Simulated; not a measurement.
# CH₄B₂O: trial inputs and their diagnosis

3 inputs were typed for CH₄B₂O. Each is run as it stands; the log then has to tell whether the result can be used.

The runs use an electronic-structure code, Gaussian basis; the settings change from run to run.

1 further run of the same task is left out (it didn't finish).

**1. The geometry**

An earlier PBE0-D4 in a triple-zeta def2 set relaxation fixed the geometry.

8 atoms, charge 0, spin multiplicity 1.

Atoms are counted from 1 here; the program's logs count them from 0.

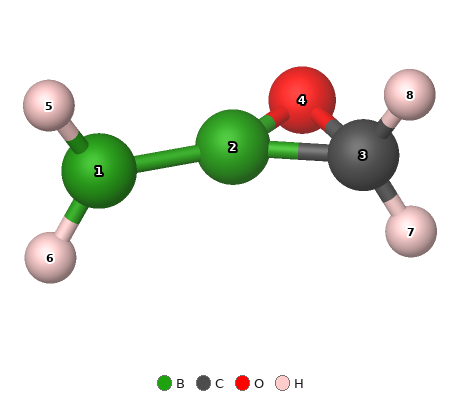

The structure; boron green, carbon dark grey, oxygen red, hydrogen pink; atoms are numbered from 1 in the order of the file.

**2. Input 1**

Contents of in.yaml:

```yaml
crystal:
  periodic: [false, false, false]
  atoms:
    - {symbol: B, position_ang: [-0.953969, 1.286278, -0.379095]}
    - {symbol: B, position_ang: [-0.118089, -0.115706, -0.207733]}
    - {symbol: C, position_ang: [0.924740, -1.012299, 0.461620]}
    - {symbol: O, position_ang: [0.063298, -1.361033, -0.673496]}
    - {symbol: H, position_ang: [-0.537988, 2.177455, -1.059764]}
    - {symbol: H, position_ang: [-1.961615, 1.486722, 0.233292]}
    - {symbol: H, position_ang: [0.697706, -1.569889, 1.365875]}
    - {symbol: H, position_ang: [1.978018, -0.948628, 0.203400]}
basis:
  gaussian: {orbitals: def2-mTZVP}
magnetization: {spin_polarized: true, initial_magnetization: 4}
hamiltonian: {xc: {name: BLYP}}
accuracy: high
scf: {lower_state_search: full}
output: {forces: true}
```

Command:

```console
$ dft run in.yaml --threads 2 --pin off --events-out ev --progress --plain --max-ram 4352MiB
```

What it wrote:

```text
Functional definition: BLYP
  name "BLYP"
  cite "Becke, Phys. Rev. A 38, 3098 (1988) doi:10.1103/PhysRevA.38.3098"
  cite "Lee, Yang & Parr, Phys. Rev. B 37, 785 (1988) doi:10.1103/PhysRevB.37.785"
  parameter beta = 0.0042
  parameter a = 0.04918
  parameter b = 0.132
  parameter c = 0.2533
  parameter d = 0.349
  exchange = b88_x(beta = beta)
  correlation = lyp_c(a = a, b = b, c = c, d = d)
1933 factors; integrals over basis functions are off by at most 3.6e-9 eV
mean field evaluation 1: about -4480.7608 eV, gradient 3.6e1 eV
mean field evaluation 2: about -4480.7518 eV, gradient 3.6e1 eV
mean field evaluation 4: about -4483.2666 eV, gradient 3.3e1 eV
mean field evaluation 8: about -4489.6727 eV, gradient 1.1e1 eV
mean field evaluation 16: about -4490.7085 eV, gradient 4.0e-2 eV
mean field evaluation 32: about -4488.5499 eV, gradient 9.9e0 eV
mean field evaluation 64: about -4486.5863 eV, gradient 2.2e0 eV
mean field evaluation 96: about -4490.6906 eV, gradient 6.6e-2 eV
mean field evaluation 128: about -4458.0237 eV, gradient 6.6e1 eV
mean field evaluation 160: about -4482.2802 eV, gradient 8.8e0 eV
mean field evaluation 192: about -4319.9088 eV, gradient 1.5e2 eV
mean field evaluation 224: about -4460.5563 eV, gradient 7.8e1 eV
mean field evaluation 256: about -4426.6783 eV, gradient 9.5e1 eV
mean field evaluation 288: about -4490.5138 eV, gradient 5.0e0 eV
mean field -4490.71474260 eV, -165.0307228748 hartree, gradient 1.6e-8 eV, S^2 6.004152; 15 other end points of the search recorded, 0 dependent functions left out
the calculation of the forces begins
reference -4490.71480035 eV, -165.0307249969 hartree; 16, 12 occupied and 77, 81 virtual orbitals, 1933 factors
Total energy: -4490.71480035 eV, -165.0307249969 hartree
Atom 0 at    -0.953969     1.286278    -0.379095 Å, force     2.004823    -0.063605    -0.777800 eV/Å
Atom 1 at    -0.118089    -0.115706    -0.207733 Å, force    -3.345116     4.269694     0.540435 eV/Å
Atom 2 at     0.924740    -1.012299     0.461620 Å, force     1.748607    -1.473695     0.410890 eV/Å
Atom 3 at     0.063298    -1.361033    -0.673496 Å, force     1.340784    -3.705230    -1.120954 eV/Å
Atom 4 at    -0.537988     2.177455    -1.059764 Å, force    -0.487275     1.037985    -0.421918 eV/Å
Atom 5 at    -1.961615     1.486722     0.233292 Å, force    -1.454716     0.346260     0.884718 eV/Å
Atom 6 at     0.697706    -1.569889     1.365875 Å, force    -0.206633    -0.144281     0.485978 eV/Å
Atom 7 at     1.978018    -0.948628     0.203400 Å, force     0.399527    -0.267127    -0.001348 eV/Å
Dipole moment:     0.314283    -0.319340     0.340651 e Å
```

Run time: 33 s. Hardware: 2 threads of Arm Neoverse V1, shared host.

**Diagnosis.** The run converged, but a converged run isn't a right one. The spin is set far too high for this molecule. It asks for 4 unpaired electrons; the ground state has 0. Its energy belongs to an excited spin state, not the ground state. Cure: set initial_magnetization back to that of the ground state.

**3. Input 2**

Contents of in.yaml:

```yaml
crystal:
  periodic: [false, false, false]
  atoms:
    - {symbol: B, position_ang: [-0.953969, 1.286278, -0.379095]}
    - {symbol: B, position_ang: [-0.118089, -0.115706, -0.207733]}
    - {symbol: C, position_ang: [0.924740, -1.012299, 0.461620]}
    - {symbol: O, position_ang: [0.063298, -1.361033, -0.673496]}
    - {symbol: H, position_ang: [-0.537988, 2.177455, -1.059764]}
    - {symbol: H, position_ang: [-1.961615, 1.486722, 0.233292]}
    - {symbol: H, position_ang: [0.697706, -1.569889, 1.365875]}
    - {symbol: Xx, position_ang: [1.978018, -0.948628, 0.203400]}
basis:
  gaussian: {orbitals: x2c-TZVPPall}
hamiltonian: {xc: {name: B3LYP}, dispersion: d3bjatm}
accuracy: high
output: {forces: true}
```

Launched as before.

What it wrote:

```text
Error: YAML parse error: error: line 11 column 16: `Xx` is not an element symbol (H … Og, case-exact)
  --> <input>:11:16
   |
 9 |     - {symbol: H, position_ang: [-1.961615, 1.486722, 0.233292]}
10 |     - {symbol: H, position_ang: [0.697706, -1.569889, 1.365875]}
11 |     - {symbol: Xx, position_ang: [1.978018, -0.948628, 0.203400]}
   |                ^ `Xx` is not an element symbol (H … Og, case-exact)
12 | basis:
13 |   gaussian: {orbitals: x2c-TZVPPall}
   |
```

It took 0.05 s on 2 threads of Arm Neoverse V1, shared host.

Diagnosis: Refused before any calculation. An element symbol is wrong. Cure: correct the symbol.

**4. Input 3**

Contents of in.yaml:

```yaml
crystal:
  periodic: [false, false, false]
  atoms:
    - {symbol: B, position_ang: [-0.978473, 1.302145, -0.320942]}
    - {symbol: B, position_ang: [-0.143349, -0.135472, -0.258291]}
    - {symbol: C, position_ang: [0.947248, -1.064976, 0.395210]}
    - {symbol: O, position_ang: [0.069862, -1.352700, -0.633477]}
    - {symbol: H, position_ang: [-0.540387, 2.186235, -1.077305]}
    - {symbol: H, position_ang: [-1.952066, 1.496799, 0.222726]}
    - {symbol: H, position_ang: [0.745001, -1.629749, 1.340311]}
    - {symbol: H, position_ang: [2.014540, -0.945890, 0.205965]}
basis:
  gaussian: {orbitals: def2-SVPD, nuclear_model: gaussian}
magnetization: {spin_polarized: true, initial_magnetization: 2}
hamiltonian: {xc: {name: B2PLYP}, dispersion: rvv10}
output: {forces: true}
```

The command is unchanged.

What it wrote:

```text
Error: invalid value for `hamiltonian.dispersion`: this functional's text states its nonlocal part
```

Wall time 0.05 s (2 threads of Arm Neoverse V1, shared host).

What is wrong: The program refused the input. The dispersion term doesn't go with the functional. It also asks for charge 0 and multiplicity 3, another species or state than the molecule above. Its coordinates are also moved off the relaxed structure. Fix: leave the dispersion key out, or pick one that has parameters for this functional, and set charge and spin to those of the species named.

**5. How the tries ended**

```csv
input,level,ended,cause,time
1,BLYP/def2-mTZVP,converged,the spin is set far too high for this molecule,33 s
2,B3LYP/x2c-TZVPPall,refused,an element symbol is wrong,0.05 s
3,B2PLYP/def2-SVPD,refused,the dispersion term doesn't go with the functional,0.05 s
```

**Reading.** 1 converged, 2 refused. A refusal costs next to no computing time. The dangerous case is the input that converges on a wrong geometry, charge, spin, basis or grid: often only a look at the input shows it.
